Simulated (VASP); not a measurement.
# How SCF threshold and k-mesh change a VASP run on CdS (Greenockite), part 2 of 3

A convergence test on CdS (Greenockite): the SCF threshold and k-mesh. The atoms are off their equilibrium sites, so that forces can be compared too. The series runs use PBE. The atoms of the start are displaced at random from the sites of a P6_3mc cell.

VASP 6.6.1; PBE; plane waves and PAW (Cd, S).

Still holding for the runs below: Spin-orbit coupling is off here; it would split degenerate levels.

So far. Step 7 (SCF threshold: EDIFF = 1E-08): Against the run before the energy stays within 0.01 meV an atom; the pressure moves by +0.01 GPa, after 20 cycles in 42 s.

The database entry behind the starting cell differs from later determinations by our own check (about 0.35 % long), so it need not match the best structure at ambient conditions.

## (8) The SCF threshold series as a table

This step: convergence of PBE results with the threshold; plane waves and PAW (VASP 6.6.1).

This step runs nothing: it gathers the runs above.

Differences are taken from the run with EDIFF = 1E-08. Results of the series, by row:

```tsv
setting	status	energy less the reference (meV/atom)	pressure (GPa)	largest force difference (meV/Å)	gap (eV)	SCF cycles	wall time (s)
EDIFF = 0.01	converged	0.1132	2.681	1.996	1.171	9	19.6
EDIFF = 0.001	converged	0.04043	2.131	0.787	1.185	10	23
EDIFF = 1E-04	converged	0.01663	2.091	0.797	1.187	11	27
EDIFF = 1E-05	converged	1.32e-4	2.132	0.111	1.187	13	30
EDIFF = 1E-06	converged	-7.50e-5	2.106	0.034	1.188	14	31
EDIFF = 1E-08	converged	0	2.117	0	1.188	20	42
```

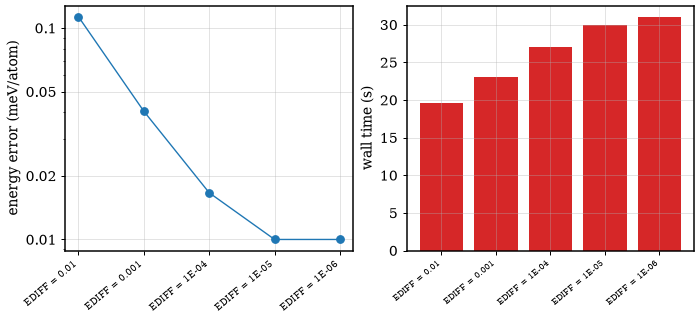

The energy error in size, against the reference run (errors under 0.01 are drawn at 0.01), and the wall time by setting.

## (9) K-mesh: 2 2 1

This step: PBE; plane waves and PAW (Cd, S) (VASP 6.6.1).

The sum over the zone converges with the mesh, fast for insulators and slowly for metals.

INCAR reads:

```
SYSTEM = CdS
PREC = Accurate
ENCUT = 400
EDIFF = 1E-06
NELM = 100
ISMEAR = -1
SIGMA = 0.05
LREAL = .FALSE.
ALGO = Normal
GGA = PE
NBANDS = 24
LORBIT = 11
LWAVE = .FALSE.
LCHARG = .FALSE.
NCORE = 4
ISIF = 2
```

POSCAR reads:

```
CdS
1.0
    4.1500000000      0.0000000000      0.0000000000
   -2.0750000000      3.5940054257      0.0000000000
    0.0000000000      0.0000000000      6.7370000000
Cd S
2 2
Direct
    0.3190440000      0.6681630000     -0.0017800000
    0.6656900000      0.3304950000      0.5023890000
    0.3292410000      0.6658690000      0.3727730000
    0.6727230000      0.3371580000      0.8751140000
```

KPOINTS reads:

```
Automatic mesh
0
Gamma
2 2 1
0 0 0
```

The projector-augmented-wave data sets are Cd and S (PBE family, release 64).

Started as:

```sh
mpirun -np 4 vasp_std
```

The log of the run:

```text
[banner, memory and clock lines left out]
running    4 mpi-ranks, on    1 nodes
 distrk:  each k-point on    4 cores,    1 groups
 distr:  one band on    4 cores,    1 groups

 POSCAR found type information on POSCAR CdS
 POSCAR found :  2 types and       4 ions
 LDA part: xc-table for (Slater+PW92), standard interpolation
 POSCAR, INCAR and KPOINTS ok, starting setup
 FFT: planning ... GRIDC
 FFT: planning ... GRID_SOFT
 FFT: planning ... GRID
 WAVECAR not read
 entering main loop
       N       E                     dE             d eps       ncg     rms          rms(c)
DAV:   1     0.204847719451E+03    0.20485E+03   -0.15390E+04   200   0.111E+03
DAV:   2    -0.242351098644E+01   -0.20727E+03   -0.20085E+03   216   0.302E+02
DAV:   3    -0.127307740966E+02   -0.10307E+02   -0.10274E+02   224   0.687E+01
DAV:   4    -0.128191448749E+02   -0.88371E-01   -0.88351E-01   240   0.628E+00
DAV:   5    -0.128207831315E+02   -0.16383E-02   -0.16373E-02   240   0.814E-01    0.112E+01
DAV:   6    -0.115167138970E+02    0.13041E+01   -0.26706E+00   224   0.161E+01    0.916E+00
DAV:   7    -0.114814265624E+02    0.35287E-01   -0.99455E-01   208   0.540E+00    0.451E+00
DAV:   8    -0.114815210367E+02   -0.94474E-04   -0.11870E-01   248   0.347E+00    0.563E-01
DAV:   9    -0.114794636986E+02    0.20573E-02   -0.21249E-02   248   0.177E+00    0.176E-01
DAV:  10    -0.114799321859E+02   -0.46849E-03   -0.17516E-03   248   0.382E-01    0.146E-01
DAV:  11    -0.114801699938E+02   -0.23781E-03   -0.37286E-04   248   0.142E-01    0.627E-02
DAV:  12    -0.114801647741E+02    0.52197E-05   -0.20844E-04   256   0.127E-01    0.136E-02
DAV:  13    -0.114801683714E+02   -0.35973E-05   -0.20048E-05   224   0.380E-02    0.597E-03
DAV:  14    -0.114801683455E+02    0.25882E-07   -0.77783E-07   192   0.896E-03
   1 F= -.11480168E+02 E0= -.11480162E+02  d E =-.131169E-04
```

Wall time 3.2 s (4 MPI ranks of Intel Xeon Platinum 8375C at 2.90GHz (Ice Lake), shared host); peak memory 0.45 GiB; 9.6 s of CPU time.

OUTCAR, selected parts (step 9):

```text
   k-points           NKPTS =      4   k-points in BZ     NKDIM =      4   number of bands    NBANDS=     24

   NELECT =      36.0000    total number of electrons

 E-fermi :   1.9265

 k-point     1 :       0.0000    0.0000    0.0000
  band No.  band energies     occupation
    ...
     14       0.5050      2.00000
     15       0.6374      2.00000
     16       1.2887      1.99999
     17       1.3381      1.99998
     18       1.3547      1.99998
     19       2.4640      0.00004
     20       4.0449      0.00000
     21       7.6630      0.00000
     22       7.7662      0.00000
     23       8.0681      0.00000
    ...

  Total        3.2223202      3.0866855     -0.8402459      0.5781578      0.1132357      0.2867241
  in kB       51.3790302     49.2163711    -13.3974956      9.2185703      1.8055125      4.5717389
  external PRESSURE =      29.0659686 kB  Pullay stress =       0.0000000 kB

 POSITION                                       TOTAL-FORCE (eV/Angst)
 -----------------------------------------------------------------------------------
     -0.06241      2.40138      6.72501         0.437148      0.099960      0.148371
      2.07684      1.18780      3.38459        -0.080872      0.031884     -0.060815
     -0.01533      2.39314      2.51137         0.108510     -0.018658     -0.005495
      2.09220      1.21175      5.89564        -0.464786     -0.113186     -0.082061
 -----------------------------------------------------------------------------------
    total drift:                               -0.000101      0.000348     -0.000655

  FREE ENERGIE OF THE ION-ELECTRON SYSTEM (eV)
  ---------------------------------------------------
  free  energy   TOTEN  =       -11.4801683455 eV

  energy  without entropy=      -11.4801552286  energy(sigma->0) =      -11.48016179

[... 6 parts as in an earlier step ...]

[... 8 further parts left out ...]
```

This step gave:

| Quantity | Value |
| --- | --- |
| electronic steps | 14 |
| irreducible k points | 4 |
| free energy (TOTEN) | -11.48 eV |
| Fermi energy | 1.927 eV |
| pressure | 2.907 GPa |
| gap on the k-mesh | 1.109 eV |
| least direct gap on the k-mesh | 1.109 eV |

The series starts at -2.8700 eV an atom and 2.91 GPa, after 14 cycles in 3.2 s.

## (10) K-mesh: 3 3 2

INCAR, as its differences from that of step 9:

```diff
@@ -14,3 +14,4 @@
 LCHARG = .FALSE.
-NCORE = 4
+KPAR = 2
+NCORE = 2
 ISIF = 2
```

POSCAR is that of step 9.

KPOINTS reads:

```
Automatic mesh
0
Gamma
3 3 2
0 0 0
```

Started as:

```sh
mpirun -np 4 vasp_std
```

The log of the run:

```text
[banner, memory and clock lines left out]
running    4 mpi-ranks, on    1 nodes
[...]
LDA part: xc-table for (Slater+PW92), standard interpolation
 POSCAR, INCAR and KPOINTS ok, starting setup
[...]
entering main loop
       N       E                     dE             d eps       ncg     rms          rms(c)
DAV:   1     0.213860424871E+03    0.21386E+03   -0.15487E+04   480   0.112E+03
DAV:   2    -0.293252282673E+01   -0.21679E+03   -0.21049E+03   576   0.309E+02
DAV:   3    -0.131435541682E+02   -0.10211E+02   -0.10185E+02   576   0.694E+01
DAV:   4    -0.132353908012E+02   -0.91837E-01   -0.91800E-01   568   0.648E+00
[...]
DAV:  12    -0.120827095700E+02   -0.38832E-04   -0.15664E-04   544   0.831E-02    0.168E-02
DAV:  13    -0.120827149728E+02   -0.54028E-05   -0.14641E-05   592   0.258E-02    0.423E-03
DAV:  14    -0.120827157189E+02   -0.74611E-06   -0.17735E-06   472   0.107E-02
   1 F= -.12082716E+02 E0= -.12082715E+02  d E =-.174554E-05
```

Wall time 5.8 s (4 MPI ranks); peak memory 0.63 GiB.

OUTCAR, selected parts (step 10):

```text
  Total        1.5835397      1.4490092      1.5424312      0.5831179      0.1057893      0.2711722
  in kB       25.2491157     23.1040624     24.5936512      9.2976583      1.6867824      4.3237682
  external PRESSURE =      24.3156098 kB  Pullay stress =       0.0000000 kB

 POSITION                                       TOTAL-FORCE (eV/Angst)
 -----------------------------------------------------------------------------------
     -0.06241      2.40138      6.72501         0.418299      0.096900      0.066074
      2.07684      1.18780      3.38459        -0.072101      0.030746     -0.167426
     -0.01533      2.39314      2.51137         0.095223     -0.022490      0.103432
      2.09220      1.21175      5.89564        -0.441420     -0.105157     -0.002079
 -----------------------------------------------------------------------------------
    total drift:                               -0.000083      0.000331     -0.000617

  FREE ENERGIE OF THE ION-ELECTRON SYSTEM (eV)
  ---------------------------------------------------
  free  energy   TOTEN  =       -12.0827157189 eV

  energy  without entropy=      -12.0827139734  energy(sigma->0) =      -12.08271485

[... 1 part as in an earlier step ...]

[... 2 further parts left out ...]
[key lines of the parts left out:]
E-fermi :   1.8609
```

Against the run before the energy moves by -150.64 meV an atom and the pressure by -0.48 GPa, after 14 cycles in 5.8 s.

## (11) K-mesh: 4 4 3

INCAR, as its differences from that of step 10:

```diff
@@ -14,4 +14,3 @@
 LCHARG = .FALSE.
-KPAR = 2
-NCORE = 2
+KPAR = 4
 ISIF = 2
```

POSCAR is that of step 10.

KPOINTS reads:

```
Automatic mesh
0
Gamma
4 4 3
0 0 0
```

Started as:

```sh
mpirun -np 4 vasp_std
```

The log of the run:

```text
[... set-up lines as in an earlier step ...]
 entering main loop
       N       E                     dE             d eps       ncg     rms          rms(c)
DAV:   1     0.211522661362E+03    0.21152E+03   -0.15409E+04  1248   0.112E+03
DAV:   2    -0.298899446841E+01   -0.21451E+03   -0.20929E+03  1456   0.307E+02
DAV:   3    -0.132206269862E+02   -0.10232E+02   -0.10203E+02  1488   0.695E+01
DAV:   4    -0.133164706245E+02   -0.95844E-01   -0.95799E-01  1472   0.653E+00
[...]
DAV:  12    -0.122068189149E+02   -0.64629E-04   -0.13570E-04  1376   0.542E-02    0.287E-02
DAV:  13    -0.122068271565E+02   -0.82416E-05   -0.18068E-05  1576   0.326E-02    0.105E-02
DAV:  14    -0.122068275334E+02   -0.37694E-06   -0.32138E-06  1224   0.187E-02
   1 F= -.12206828E+02 E0= -.12206827E+02  d E =-.586775E-06
```

Wall time 14 s (4 MPI ranks); peak memory 0.78 GiB.

Parts of OUTCAR (step 11):

```text
  Total        1.2852198      1.1513772      1.6733383      0.5895532      0.1065203      0.2748981
  in kB       20.4924849     18.3583997     26.6809293      9.4002668      1.6984382      4.3831771
  external PRESSURE =      21.8439380 kB  Pullay stress =       0.0000000 kB

 POSITION                                       TOTAL-FORCE (eV/Angst)
 -----------------------------------------------------------------------------------
     -0.06241      2.40138      6.72501         0.418093      0.096487      0.027472
      2.07684      1.18780      3.38459        -0.072735      0.030600     -0.205470
     -0.01533      2.39314      2.51137         0.096042     -0.022507      0.142914
      2.09220      1.21175      5.89564        -0.441399     -0.104580      0.035085
 -----------------------------------------------------------------------------------
    total drift:                               -0.000071      0.000330     -0.000627

  FREE ENERGIE OF THE ION-ELECTRON SYSTEM (eV)
  ---------------------------------------------------
  free  energy   TOTEN  =       -12.2068275334 eV

  energy  without entropy=      -12.2068269467  energy(sigma->0) =      -12.20682724

[... 1 part as in an earlier step ...]

[... 2 further parts left out ...]
[key lines of the parts left out:]
E-fermi :   1.8389
```

Against the run before the energy moves by -31.03 meV an atom and the pressure by -0.25 GPa, after 14 cycles in 14 s.

## (12) K-mesh: 5 5 3

INCAR is that of step 11.

POSCAR is that of step 11.

KPOINTS reads:

```
Automatic mesh
0
Gamma
5 5 3
0 0 0
```

Started as:

```sh
mpirun -np 4 vasp_std
```

The log of the run:

```text
[... set-up lines as in an earlier step ...]
 entering main loop
       N       E                     dE             d eps       ncg     rms          rms(c)
DAV:   1     0.210370168631E+03    0.21037E+03   -0.15342E+04  1824   0.112E+03
DAV:   2    -0.296879298093E+01   -0.21334E+03   -0.20840E+03  2096   0.308E+02
DAV:   3    -0.132352654037E+02   -0.10266E+02   -0.10233E+02  2232   0.693E+01
DAV:   4    -0.133302190997E+02   -0.94954E-01   -0.94924E-01  2136   0.652E+00
[...]
DAV:  12    -0.122308619035E+02   -0.59264E-04   -0.14060E-04  1920   0.582E-02    0.236E-02
DAV:  13    -0.122308660224E+02   -0.41189E-05   -0.14046E-05  2328   0.301E-02    0.709E-03
DAV:  14    -0.122308668077E+02   -0.78533E-06   -0.31276E-06  1656   0.177E-02
   1 F= -.12230867E+02 E0= -.12230867E+02  d E =-.366401E-06
```

The job ended after 18 s (4 MPI ranks; peak memory 0.82 GiB; 68 s of CPU time).

Parts of OUTCAR (step 12):

```text
  Total        1.2129421      1.0794155      1.6986076      0.5899561      0.1065957      0.2754772
  in kB       19.3400356     17.2109896     27.0838419      9.4066914      1.6996405      4.3924098
  external PRESSURE =      21.2116224 kB  Pullay stress =       0.0000000 kB

 POSITION                                       TOTAL-FORCE (eV/Angst)
 -----------------------------------------------------------------------------------
     -0.06241      2.40138      6.72501         0.418181      0.096400      0.018285
      2.07684      1.18780      3.38459        -0.072930      0.030593     -0.214532
     -0.01533      2.39314      2.51137         0.096347     -0.022507      0.152082
      2.09220      1.21175      5.89564        -0.441597     -0.104485      0.044165
 -----------------------------------------------------------------------------------
    total drift:                               -0.000080      0.000326     -0.000642

  FREE ENERGIE OF THE ION-ELECTRON SYSTEM (eV)
  ---------------------------------------------------
  free  energy   TOTEN  =       -12.2308668077 eV

  energy  without entropy=      -12.2308664413  energy(sigma->0) =      -12.23086662

[... 1 part as in an earlier step ...]

[... 2 further parts left out ...]
[key lines of the parts left out:]
E-fermi :   1.8333
```

Against the run before the energy moves by -6.01 meV an atom and the pressure by -0.06 GPa, after 14 cycles in 18 s.

## (13) K-mesh: 7 7 4

INCAR is that of step 12.

POSCAR is that of step 12.

KPOINTS reads:

```
Automatic mesh
0
Gamma
7 7 4
0 0 0
```

Started as:

```sh
mpirun -np 4 vasp_std
```

The log of the run:

```text
[... set-up lines as in an earlier step ...]
 entering main loop
       N       E                     dE             d eps       ncg     rms          rms(c)
DAV:   1     0.211591524698E+03    0.21159E+03   -0.15473E+04  4776   0.112E+03
DAV:   2    -0.293765363782E+01   -0.21453E+03   -0.20903E+03  5512   0.308E+02
DAV:   3    -0.132400623627E+02   -0.10302E+02   -0.10273E+02  5912   0.695E+01
DAV:   4    -0.133341229581E+02   -0.94061E-01   -0.94036E-01  5520   0.647E+00
[...]
DAV:  12    -0.122393232420E+02   -0.65134E-04   -0.13788E-04  5064   0.557E-02    0.287E-02
DAV:  13    -0.122393273632E+02   -0.41212E-05   -0.14885E-05  6016   0.313E-02    0.738E-03
DAV:  14    -0.122393281544E+02   -0.79122E-06   -0.27486E-06  4344   0.167E-02
   1 F= -.12239328E+02 E0= -.12239328E+02  d E =-.163438E-06
```

Wall time 39 s (4 MPI ranks); peak memory 1.1 GiB.

Parts of OUTCAR (step 13):

```text
  Total        1.1905430      1.0571849      1.7071268      0.5902814      0.1066896      0.2759832
  in kB       18.9828889     16.8565294     27.2196787      9.4118782      1.7011372      4.4004775
  external PRESSURE =      21.0196990 kB  Pullay stress =       0.0000000 kB

 POSITION                                       TOTAL-FORCE (eV/Angst)
 -----------------------------------------------------------------------------------
     -0.06241      2.40138      6.72501         0.418340      0.096373      0.015376
      2.07684      1.18780      3.38459        -0.073064      0.030596     -0.217354
     -0.01533      2.39314      2.51137         0.096577     -0.022491      0.154886
      2.09220      1.21175      5.89564        -0.441852     -0.104478      0.047091
 -----------------------------------------------------------------------------------
    total drift:                               -0.000076      0.000328     -0.000658

  FREE ENERGIE OF THE ION-ELECTRON SYSTEM (eV)
  ---------------------------------------------------
  free  energy   TOTEN  =       -12.2393281544 eV

  energy  without entropy=      -12.2393279910  energy(sigma->0) =      -12.23932807

[... 1 part as in an earlier step ...]

[... 2 further parts left out ...]
[key lines of the parts left out:]
E-fermi :   1.8377
```

Against the run before the energy moves by -2.12 meV an atom and the pressure by -0.02 GPa, after 14 cycles in 39 s.

## (14) K-mesh: 9 9 5

INCAR is that of step 13.

POSCAR is that of step 13.

KPOINTS reads:

```
Automatic mesh
0
Gamma
9 9 5
0 0 0
```

Started as:

```sh
mpirun -np 4 vasp_std
```

The log of the run:

```text
[... set-up lines as in an earlier step ...]
 entering main loop
       N       E                     dE             d eps       ncg     rms          rms(c)
DAV:   1     0.213658336456E+03    0.21366E+03   -0.15502E+04  9776   0.112E+03
DAV:   2    -0.282606193410E+01   -0.21648E+03   -0.21109E+03 11328   0.309E+02
DAV:   3    -0.132378022304E+02   -0.10412E+02   -0.10380E+02 11888   0.701E+01
DAV:   4    -0.133342813831E+02   -0.96479E-01   -0.96444E-01 11496   0.656E+00
[...]
DAV:  12    -0.122400299572E+02   -0.68114E-04   -0.13651E-04 10456   0.547E-02    0.300E-02
DAV:  13    -0.122400346847E+02   -0.47275E-05   -0.15851E-05 12392   0.326E-02    0.809E-03
DAV:  14    -0.122400354214E+02   -0.73671E-06   -0.28061E-06  8800   0.173E-02
   1 F= -.12240035E+02 E0= -.12240035E+02  d E =-.100739E-06
```

Elapsed: 71 s, on 4 MPI ranks; peak memory 1.5 GiB; 4.6 min of CPU time.

[end of part 2 of 3]

[Lines on the potential files, build, host, timing and source positions are cut from VASP's logs without a mark.]

[Logs are printed without paths, hosts, clocks, repeated set-up lines and the standing remarks that a program may print on its own settings, such as how far it seeks lower states.]

[Hosts, paths, dates, database ids (printed as entryN), source tags and the programs' standing remarks are cut or masked in the printed files.]

[A measured line is paired with the nearest computed mode of its activity, which favours agreement.]

[In band tables of VASP the shares of atoms and orbitals are scaled to a sum of 1 inside the atoms' spheres.]
